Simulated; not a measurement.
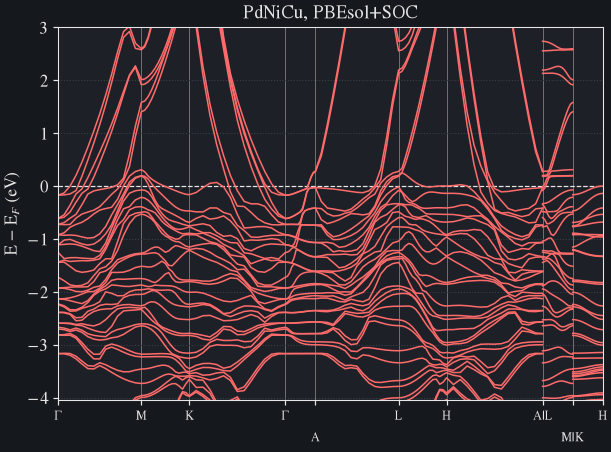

Band structure. Energies are counted from the Fermi level.

### What lattice type does the k path imply?

A hexagonal (primitive) lattice: the path Γ–M–K–Γ–A–L–H–A|L–M|K–H runs through the special points of its Brillouin zone.

System: PdNiCu, space group P3m1 (No. 156), 3 atoms in the cell.

```cif
data_structure
_symmetry_space_group_name_H-M 'P 1'
_symmetry_Int_Tables_number 1
_cell_length_a 2.6592
_cell_length_b 2.6592
_cell_length_c 6.3528
_cell_angle_alpha 90.000
_cell_angle_beta 90.000
_cell_angle_gamma 120.000
_cell_volume 38.90
loop_
_atom_site_label
_atom_site_type_symbol
_atom_site_fract_x
_atom_site_fract_y
_atom_site_fract_z
_atom_site_occupancy
Pd1 Pd 0.33333 0.66667 0.66499 1
Cu1 Cu 0.00000 0.00000 0.01273 1
Ni1 Ni 0.66667 0.33333 0.32227 1
```

Computed with an electronic-structure code: PBEsol, built-in PAW, non-collinear spin, ferromagnetic start, spin-orbit coupling, 11×11×4 k mesh, 420 eV cutoff, Fermi-Dirac smearing of 0.05 eV.

### Metal, semiconductor or insulator?

A metal: 9 spinor bands cross the Fermi level along this path.

The magnetic state is the one that this start led to; another may lie lower. The run is magnetic, so time reversal doesn't pair the spinor levels. The PAW data sets were made with another functional. The cell is at −9 GPa in this functional. The cell comes from a database of computed structures, and whether it is the stable form of this composition wasn't checked.

Run time: the PBEsol band structure with spin-orbit coupling behind this (3 atoms in its input) took 2.2 min of wall time on 2 threads of Intel Xeon Platinum 8375C (Ice Lake), with a peak memory of 1.4 GiB. Command: `dft run input.yaml --threads 2 --pin off --max-ram 5632MiB --backend cpu --events-out ev --progress --plain --runs-dir out`. The host was shared, so the time is rough. The program was a development build.
